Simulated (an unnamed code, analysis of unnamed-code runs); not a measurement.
# Zr_Sn in monolayer SnS: energy, spin and levels

Question: what does Zr_Sn cost in monolayer SnS, which spin state does it take, and where do its states lie against the vacuum level? Model: a cell of 36 host atoms with 1 Sn taken out and 1 Zr put in, with vacuum above and below.

Main program and level: unnamed code; plane-wave PAW DFT, PBE; supercells relaxed in a periodic cell with vacuum, the primitive cell and the final single points with the Coulomb interaction cut along the normal.

## 1. The starting structure

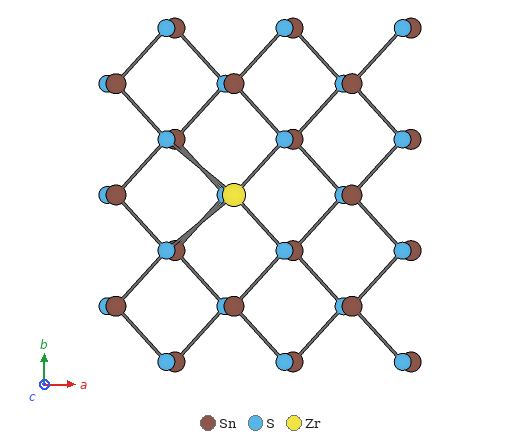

The starting structure, seen from above (tin brown, sulfur blue, zirconium yellow). Some periodic images of atoms are drawn too.

The cell holds 36 atoms: 17 Sn, 18 S and 1 Zr. Its edges and angles: a = 12.962 Å, b = 12.219 Å, c = 33.000 Å, α = 90.0°, β = 90.0°, γ = 90.0°. It derives from SnS (SnS monolayer (from Pnma)), repeated 3×3×1. Vacuum lies along c. Nearest the centre at fractional (0.500, 0.500, 0.544): Zr18 at 0.12 Å, S23 at 2.72 Å, S19 at 2.72 Å, S20 at 2.75 Å, S7 at 3.25 Å, S11 at 3.25 Å, Sn33 at 4.06 Å, Sn29 at 4.06 Å.

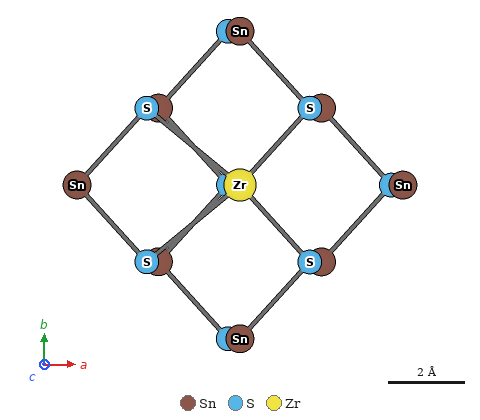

The atoms within 5 Å of the centre.

As a file:

```xyz
36
Lattice="12.9617 0.0000 0.0000 0.0000 12.2195 0.0000 0.0000 0.0000 33.0000" Properties=species:S:1:pos:R:3
Sn   -0.0567   -0.0011   15.1466
Sn    2.1007    2.0389   17.8538
S     3.9473   -0.0007   17.7627
S     1.7928    2.0374   15.2366
Sn   -0.0581    4.0728   15.1464
Sn    2.1046    6.1113   17.8572
S     3.9528    4.0761   17.7626
S     1.7884    6.1110   15.2413
Sn   -0.0615    8.1460   15.1496
Sn    2.1014   10.1832   17.8560
S     3.9530    8.1454   17.7616
S     1.7907   10.1812   15.2393
Sn    4.2616    0.0005   15.1457
Sn    6.4205    2.0357   17.8531
S     8.2715   -0.0003   17.7613
S     6.1082    2.0362   15.2364
Sn    4.2608    4.0753   15.1456
Zr    6.4225    6.1094   17.8536
S     8.2705    4.0697   17.7595
S     6.1151    6.1107   15.2364
Sn    4.2638    8.1476   15.1452
Sn    6.4221   10.1842   17.8567
S     8.2726    8.1469   17.7655
S     6.1117   10.1830   15.2401
Sn    8.5827    0.0001   15.1451
Sn   10.7438    2.0366   17.8533
S    12.5971    0.0004   17.7635
S    10.4334    2.0351   15.2366
Sn    8.5823    4.0720   15.1428
Sn   10.7391    6.1079   17.8540
S    12.5914    4.0714   17.7630
S    10.4305    6.1082   15.2370
Sn    8.5820    8.1474   15.1484
Sn   10.7435   10.1841   17.8555
S    12.5885    8.1447   17.7662
S    10.4334   10.1837   15.2382
```

The cell's shortest repeat is 12.2 Å. The defect is built on the structure that the defect-free cell relaxes to from random displacements, which lies below the symmetric one at these k-points.

## 2. The perfect sheet

One layer is cut from the bulk crystal and relaxed, atoms and in-plane cell, with the Coulomb interaction cut along the normal so that the layer doesn't feel its images.

File cell/input.yaml:

```yaml
crystal:
  lattice:
    - [4.334, 0.0, 0.0]
    - [0.0, 3.987, 0.0]
    - [0.0, 0.0, 26.92544]
  atoms:
    - { symbol: Sn, position: [0.0, 0.0, 0.4456752] }
    - { symbol: Sn, position: [0.5, 0.5, 0.5543248] }
    - { symbol: S, position: [0.9009, 0.0, 0.5419291] }
    - { symbol: S, position: [0.4009, 0.5, 0.4580709] }
  periodic: [true, true, false]
basis:
  ecutwfc: 420
  xc_grid: 2
hamiltonian:
  xc: pbe
kpoints:
  mp_grid: { grid: [8, 8, 1] }
scf:
  occupations: { method: fermi_dirac, width: 0.02 }
  max_iter: 100
relax:
  f_tol: 0.005
  max_steps: 60
  cell: {}
output:
  forces: true
checkpoint:
  write: "../cell.run"
  compress: false
  write_wavefunctions: false
  write_every: 100000
```

The run is started by

```console
$ dft run input.yaml --threads 4 --pin off --max-ram 9420MiB --backend cpu --events-out ev --progress --plain --runs-dir out
```

Numbers of over 12 decimals in the logs are rounded to 6 here.

Output:

```text
[... repeated set-up lines and file paths are left out, and long positions are rounded to six places ...]
Warning: crystal.periodic: the lattice vector that does not repeat stood 0.000° off the slab's normal, 26.925 Å along it as the deck builds it. [...]
crystal.periodic: the lattice vector that does not repeat stood 0.000° off the slab's normal, 26.925 Å along it as the deck builds it. [...]
Engine: dft, aarch64-unknown-linux-gnu
Pseudopotentials: kind: paw
Pseudopotential: Sn, paw, valence charge 14, recommended cutoff 420 eV (normal), Sn.paw
Pseudopotential: S, paw, valence charge 6, recommended cutoff 420 eV (normal), S.paw
Functional definition: PBE
  parameter kappa = 0.804
  parameter beta = 0.066725
  exchange = pbe_x(kappa = kappa, mu = beta*pi^2/3)
  correlation = pbe_c(beta = beta)
Crystal: 4 atoms, lattice volume = 512.357 Å³
Basis set: ecut = 420 eV, 10029 PW (Γ), exchange–correlation on 60×54×400 points (8 copies of the dense FFT grid, shifted against one another)
Bands: 24, of which v1, the nominal top of the filled ones, is band 20 counted from 1 (19 counted from 0)
Symmetry: 4 space group operations
Space group: Pmn21 (ITA 31), of the structure as read, at distance tolerance 8.0e-5 Å
k-points: 25 of 64 (time reversal used)
Non-local potential: Sn, projectors of the file, l = 0: 2, l = 1: 2, l = 2: 2, l = 3: 2
Non-local potential: S, projectors of the file, l = 0: 2, l = 1: 2, l = 2: 2
PAW form: soft (Blöchl's): semilocal exchange-correlation on the pseudo side does not see the compensation charge
PAW one-centre angular grid: Sn, 590 points (default); XC on 64 Gauss nodes
PAW one-centre angular grid: S, 110 points (default); XC on 64 Gauss nodes
Initial density: superposition of atomic densities (neutral atoms: chi_scale 0, normalization atom), corrected by the library's trained network
Initial wavefunctions: pseudopotential atomic-orbital guess
Functional: x = pbe(κ = 0.804, μ = 0.219515), c = pbe(β = 0.066725)
SCF iter   1: F=—  HF=-13854.175469 eV  |F-HF|=—  |Δ(HF+E_count)|=         —  Δρ=9.58e-4  dr2=1.02e-2  ethr=1.77e-3  ⟨swp⟩=12.8  Hψ=4358  notcnv=0
preconditioner: auto → Resta (q_TF=auto, 1.784 Å⁻¹)  ε∞=1.4  [insulator: Δε(μ)=1.525 eV  Ē_g=16.037 eV  σ=0.020 eV  W_gap=1.00  n_scr=48 (ndim 8)  ℏωp=10.4 eV  f_vac=0.757  D(μ)=0.00/eV (n_scr^D=0)  ε∞_Penn≈1.4  vacuum switching on, ρ_ref=1.9e-2 e/Å³]
SCF iter   2: F=—  HF=-13854.173384 eV  |F-HF|=—  |Δ(HF+E_count)|=   2.08e-3  Δρ=5.07e-4  dr2=3.21e-3  ethr=2.54e-5  ⟨swp⟩=4.2  Hψ=1738  notcnv=0
SCF iter   3: F=—  HF=-13854.172853 eV  |F-HF|=—  |Δ(HF+E_count)|=   5.31e-4  Δρ=2.35e-4  dr2=3.09e-4  ethr=8.04e-6  ⟨swp⟩=3.5  Hψ=1384  notcnv=0
[...]
relax step   5: F+E_penalty+E_count = -13854.19574635 eV  Δ(F+E_penalty+E_count) = -2.330e-4 eV  max|allowed force component| = 4.793e-3 eV/Å  Δτ_max = 0.0050 Å  P = -0.021 N/m  Ω = 525.084 Å³  energy of the carried Pulay correction = -4.442e-4 eV  fix = [c, alpha, beta]  reactions: c +0.000 N/m  (6 SCF iters, dr2 threshold 7.02e-9 eV, accepted)
[...]
relax step   8: F+E_penalty+E_count = -13854.19686837 eV  Δ(F+E_penalty+E_count) = -3.468e-4 eV  max|allowed force component| = 5.174e-4 eV/Å  Δτ_max = 0.0000 Å  P = +0.005 N/m  Ω = 521.808 Å³  fix = [c, alpha, beta]  reactions: c +0.000 N/m  stress off target by 5.89e-3 N/m on what of the cell is left free  SCF on the basis re-selected at this cell (its energy is not comparable with the rows above)  (6 SCF iters)
basis re-selected at this cell: Δ(F+E_penalty+E_count) = -3.468e-4 eV, ΔP = -0.001 N/m vs the last step (what re-selecting the basis moved, of the pressure what is left beyond the Pulay correction that the steps carried, after the strain that the cell walked [...]
SCF converged after 6 iterations
Free energy (F): -13854.196868 eV
Harris-Foulkes:  -13854.196868 eV  (|F-HF|=2.15e-10)
Internal energy: -13854.196868 eV  (E = F + TS)
E sigma→0 (E₀):  -13854.196868 eV
Fermi energy:    -3.880483 eV
--- Per-component energies (eV) ---
  E_band       = -703.383656
  E_kinetic    = 582.045217
  E_local      = -49668.411538  (includes V_loc(G=0)·N_el)
  E_nonlocal   = -8.481146
  E_hartree    = 24734.050015
  E_xc         = -959.476866
  E_vxc        = -366.156986  (∫ρ·V_xc dr)
  E_paw        = -9467.130108  (= ΣΔE_a)
  E_vpaw       = -710.479360  (= ΣTr[D̂ρ^β])
  E_aug_tail   = 0.000002  (compensation charges beyond the density's cutoff)
  E_ewald      = 20933.207555
  E_smearing   = -0.000000  (= −TS)
  E_closure    = 0.000000  (closes the sum)
  Σ components = -13854.196868   (vs F -13854.196868, Δ=0.00e0)
--- Forces (eV/Å), atoms counted from 1 ---
  atom   1  Sn     0.00009632    -0.00000000    -0.00014454
  atom   2  Sn     0.00009632    -0.00000000     0.00014454
  atom   3  S     -0.00009655     0.00000000    -0.00051741
  atom   4  S     -0.00009655     0.00000000     0.00051741
  max |Σ_I F_I| component: 4.58e-7 eV/Å
--- 2D stress c σ (N/m, compression-positive) ---
        0.003293      -0.000000       0.000000
       -0.000000       0.005888      -0.000000
        0.000000      -0.000000       0.000000
  P = ½ c Tr σ = 0.0046 N/m
--- Relaxed structure (7 steps of the walk, 7 accepted, 1 SCFs on fresh bases) ---
  F+E_penalty+E_count = -13854.19686837 eV   max|allowed force component| = 5.174e-4 eV/Å   (the final SCF, on the basis selected at the relaxed cell)
  cell:  # Å, volume = 521.8081 Å³
    - [4.320577, 0, 0]
    - [0, 4.073160, 0]
    - [0, 0, 29.650876571648]
  atoms:
    - { symbol: Sn, position: [-0.008371, 4.738406663314417e-19, 0.405858] }
    - { symbol: Sn, position: [0.491629, 0.500000, 0.502225] }
    - { symbol: S, position: [0.909271, 1.4034153373382222e-19, 0.492456] }
    - { symbol: S, position: [0.409271, 0.500000, 0.415626] }
```

The job ended after 39 s (4 threads of Arm Neoverse V2, shared host; peak memory 0.82 GiB).

The in-plane vectors went from 4.334 and 3.987 Å, as in the bulk, to 4.321 and 4.073 Å; the layer is 2.86 Å thick between its outer atoms.

## 3. Does the sheet stay flat and symmetric?

The defect-free supercell is relaxed from atoms displaced by 0.08 Å at random. A buckling or a charge-density wave of the sheet itself would otherwise be counted to the defect.

File pristine.relax/input.yaml:

```yaml
crystal:
  lattice:
    - [12.9617323981, 0.0, 0.0]
    - [0.0, 12.2194792906, 0.0]
    - [0.0, 0.0, 15.0]
  atoms:
    - { symbol: Sn, position: [-0.0027903734, 0.0, 0.4047542472] }
    - { symbol: Sn, position: [0.1638762933, 0.1666666667, 0.5952457528] }
    - { symbol: S, position: [0.3030903734, 0.0, 0.5759359516] }
    - { symbol: S, position: [0.1364237067, 0.1666666667, 0.4240640484] }
[... 26 atom lines left out ...]
    - { symbol: S, position: [0.9697570401, 0.3333333333, 0.5759359516] }
    - { symbol: S, position: [0.8030903734, 0.5, 0.4240640484] }
    - { symbol: Sn, position: [0.6638762933, 0.6666666667, 0.4047542472] }
    - { symbol: Sn, position: [0.8305429599, 0.8333333333, 0.5952457528] }
    - { symbol: S, position: [0.9697570401, 0.6666666667, 0.5759359516] }
    - { symbol: S, position: [0.8030903734, 0.8333333333, 0.4240640484] }
basis:
  ecutwfc: 420
  xc_grid: 2
hamiltonian:
  xc: pbe
kpoints:
  mp_grid: { grid: [1, 1, 1] }
scf:
  occupations: { method: fermi_dirac, width: 0.01 }
  max_iter: 100
output:
  forces: true
relax:
  f_tol: 0.015
  max_steps: 100
  random_displacement: { amplitude: 0.08, seed: 777 }
```

Output:

```text
[...]
Crystal: 36 atoms, lattice volume = 2375.784 Å³
Basis set: ecut = 420 eV, 46401 PW (Γ), exchange–correlation on 180×180×216 points (8 copies of the dense FFT grid, shifted against one another)
Bands: 216, of which v1, the nominal top of the filled ones, is band 180 counted from 1 (179 counted from 0)
Symmetry: 1 space group operations
k-points: 1
[...]
SCF iter   1: F=—  HF=-124687.307530 eV  |F-HF|=—  |Δ(HF+E_count)|=         —  Δρ=1.40e-3  dr2=1.03e-1  ethr=1.77e-3  ⟨swp⟩=6.0  Hψ=832  notcnv=0  defer=16
[...]
SCF iter   8: F=-124687.284447 eV  HF=-124687.284447 eV  |F-HF|=4.98e-7  |Δ(HF+E_count)|=   8.07e-7  Δρ=4.53e-6  dr2=4.76e-7  ethr=1.56e-9  ⟨swp⟩=4.0  Hψ=652  notcnv=0
SCF 1 converged in 8 iterations: F = -124687.284447 eV  dr2 = 4.76e-7
[...]
- { symbol: Sn, position: [0.162150, 0.500611, 0.590171] }
    - { symbol: S, position: [0.304734, 0.334059, 0.583861] }
    - { symbol: S, position: [0.137752, 0.500584, 0.415779] }
    - { symbol: Sn, position: [-0.004967, 0.667123, 0.409660] }
    - { symbol: Sn, position: [0.161905, 0.833838, 0.590091] }
    - { symbol: S, position: [0.304754, 0.667075, 0.583795] }
    - { symbol: S, position: [0.137933, 0.833674, 0.415643] }
    - { symbol: Sn, position: [0.328561, 0.000526, 0.409405] }
    - { symbol: Sn, position: [0.495123, 0.167080, 0.589899] }
    - { symbol: S, position: [0.637928, 0.000458, 0.583777] }
    - { symbol: S, position: [0.471026, 0.167118, 0.415449] }
[...]
- { symbol: Sn, position: [0.661905, 0.333722, 0.409209] }
    - { symbol: Sn, position: [0.828301, 0.500330, 0.589960] }
    - { symbol: S, position: [0.971209, 0.333669, 0.583891] }
    - { symbol: S, position: [0.804496, 0.500356, 0.415493] }
    - { symbol: Sn, position: [0.661879, 0.667240, 0.409585] }
    - { symbol: Sn, position: [0.828638, 0.833910, 0.590055] }
    - { symbol: S, position: [0.970985, 0.667017, 0.584105] }
    - { symbol: S, position: [0.804719, 0.833881, 0.415569] }
[key lines of the parts left out:]
SCF converged after 8 iterations
Free energy (F): -124688.116061 eV
Fermi energy:    0.814296 eV
```

Wall time 31 s (4 threads); peak memory 1.9 GiB.

At the zone centre alone the symmetric supercell lies within 2 meV an atom of the primitive cell's dense mesh.

It ends 0.287 eV below the symmetric cell, with the primitive period kept: the supercell's coarser k-points move the atoms, and the defect is built on these positions.

## 4. Band edges against the vacuum level

With the interaction cut along the normal, the potential far from the sheet is the zero of energy, so band edges and defect states of different cells share one scale, as long as a cell has no dipole along the normal.

The cell differs from the one that the last finished run ended in (c 15.000 → 33.000 Å).

File host/input.yaml:

```yaml
crystal:
  lattice:
    - [12.9617323981, 0.0, 0.0]
    - [0.0, 12.2194792906, 0.0]
    - [0.0, 0.0, 33.0]
  atoms:
    - { symbol: Sn, position: [-0.0043724954, -8.7585e-05, 0.4589892182] }
    - { symbol: Sn, position: [0.1620687652, 0.1668598151, 0.5410227579] }
    - { symbol: S, position: [0.3045333768, -5.51866e-05, 0.5382626318] }
    - { symbol: S, position: [0.1383119251, 0.1667377245, 0.461715357] }
    - { symbol: Sn, position: [-0.004481184, 0.3333035172, 0.4589819047] }
[... 25 atom lines left out ...]
    - { symbol: S, position: [0.9714318645, 0.3331871341, 0.538273066] }
    - { symbol: S, position: [0.8047184933, 0.4998738791, 0.4617284901] }
    - { symbol: Sn, position: [0.6621014388, 0.6667581816, 0.4590432009] }
    - { symbol: Sn, position: [0.8288605366, 0.8334281869, 0.5410750338] }
    - { symbol: S, position: [0.9712077831, 0.6665350708, 0.5383702577] }
    - { symbol: S, position: [0.8049415235, 0.8333992861, 0.4617632762] }
  periodic: [true, true, false]
basis:
  ecutwfc: 420
  xc_grid: 2
hamiltonian:
  xc: pbe
kpoints:
  mp_grid: { grid: [1, 1, 1] }
scf:
  occupations: { method: fixed }
  max_iter: 100
output:
  forces: true
  eigenvalues: true
  write_potential: true
  volumetric_format: npy
```

Output:

```text
[...]
Crystal: 36 atoms, lattice volume = 5226.725 Å³
Basis set: ecut = 420 eV, 102157 PW (Γ), exchange–correlation on 180×180×450 points (8 copies of the dense FFT grid, shifted against one another)
Bands: 216, of which v1, the nominal top of the filled ones, is band 180 counted from 1 (179 counted from 0)
Symmetry: 1 space group operations
[...]
k-points: 1
[...]
SCF iter   1: F=—  HF=-124688.140151 eV  |F-HF|=—  |Δ(HF+E_count)|=         —  Δρ=9.61e-4  dr2=9.07e-2  ethr=1.77e-3  ⟨swp⟩=8.0  Hψ=872  notcnv=0  defer=32
[...]
SCF iter  10: F=-124688.116077 eV  HF=-124688.116077 eV  |F-HF|=9.23e-9  |Δ(HF+E_count)|=   2.37e-8  Δρ=3.98e-7  dr2=8.42e-9  ethr=2.78e-11  ⟨swp⟩=29.0  Hψ=2440  notcnv=0
SCF 1 converged in 10 iterations: F = -124688.116077 eV  dr2 = 8.42e-9
[...]
SCF converged after 10 iterations
Free energy (F): -124688.116077 eV
[...]
Internal energy: -124688.116077 eV  (E = F + TS)
E sigma→0 (E₀):  -124688.116077 eV
Fermi energy:    -4.726882 eV
[...]
--- Forces (eV/Å), atoms counted from 1 ---
  atom   1  Sn    -0.00124451     0.00067205     0.00393943
  atom   2  Sn    -0.00044938    -0.00225865    -0.00464017
  atom   3  S      0.00654974     0.00187754    -0.00254064
  atom   4  S      0.00025705     0.00083870     0.00440624
  atom   5  Sn    -0.00063715     0.00315197     0.00432982
  atom   6  Sn    -0.00548266     0.00063691    -0.00517436
  atom   7  S     -0.00041553    -0.00409832    -0.00342935
  atom   8  S      0.00374214    -0.00354513    -0.00016058
[...]
atom  33  Sn     0.00105436    -0.00217856     0.00336236
  atom  34  Sn     0.00142811    -0.00089348    -0.00509047
  atom  35  S     -0.00088329     0.00134554    -0.00555361
  atom  36  S     -0.00238275     0.00294184     0.00515586
  max |Σ_I F_I| component: 2.45e-5 eV/Å
--- Band table (eV) ---
[...]
° read free of the cell's end (the report's vacuum.weakly_bound_levels)
```

Run time: 40 s. Hardware: 4 threads; peak memory 3.9 GiB; 2.5 min of CPU time.

In the SCF lines HF is the Harris–Foulkes energy and dr2 the Hartree energy of the density residual, in eV; the loop may stop once dr2 is under the threshold and the program's other checks hold. Hψ counts applications of the Hamiltonian.

No search for the edges ended, so they are those of this mesh alone, and the true gap can be smaller. The valence top lies 4.73 eV and the conduction bottom 2.93 eV below the vacuum level: a gap of 1.80 eV.

(Continued in part 2 of 3.)

[Logs are printed without paths, hosts, clocks, repeated set-up lines and the standing remarks that a program may print on its own settings, such as how far it seeks lower states.]

[Hosts, paths, dates, database ids (printed as entryN), source tags and the programs' standing remarks are cut or masked in the printed files.]

[Maps of the electrostatic potential energy from the unnamed code leave out the sawtooth potential of an applied field or a dipole correction, so their vacuum need not be flat.]
